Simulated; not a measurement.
# HfO₂: Seebeck coefficient, conductivity and power factor with holes

HfO₂, monoclinic, space group P2₁/c (No. 14), with a = 5.118 Å, b = 5.186 Å, c = 5.284 Å and β = 99.4°, at 300 K. Bands from the unnamed code (r²SCAN, 8 × 8 × 8 k-points) were interpolated to a fine mesh. The Boltzmann equation is solved for rigid bands with a constant relaxation time τ. The cell is the measured one.

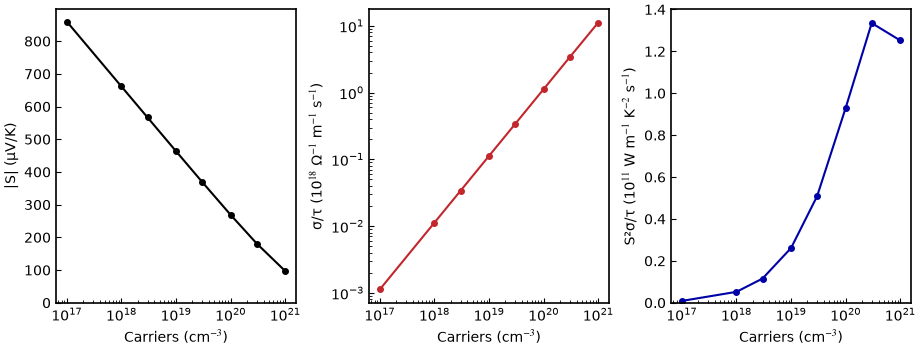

More holes conduct better but lower |S|; S²σ weighs the two. Of the dopings shown, 3 × 10²⁰ cm⁻³ gives the largest S²σ/τ, 1.34 × 10¹¹ W m⁻¹ K⁻² s⁻¹, with |S| = 181 µV/K. To turn this into a power factor one needs τ, which these bands don't give: with τ = 10 fs it would be 13 µW cm⁻¹ K⁻². A crystal with so wide a gap can hardly be doped like this; the curves show what its bands alone would give. Holes in wide-gap oxides tend to be trapped, so they may not conduct in bands at all. The bands have no spin–orbit coupling, which in a crystal with Hf shifts and splits the band edges somewhat.

Values given without a source come from calculations.

Wall times in the study that this comes from, which may hold more runs than are used here (unnamed code, r2SCAN, HfO2, 12 atoms, k-mesh 6×6×6, cutoff 500 eV), all on 4 threads of Arm Neoverse V2, shared host:

| run | dense mesh | wall time |
| --- | --- | --- |
| SCF | – | 39 s |
| SCF, dense-mesh levels and bands, from a saved state | 8×8×8 | 74 s |
| SCF and states at listed k-points, from a saved state | – | 63 s |

Each time is that of one step. Some steps read the files of earlier runs, which need not all be listed here.
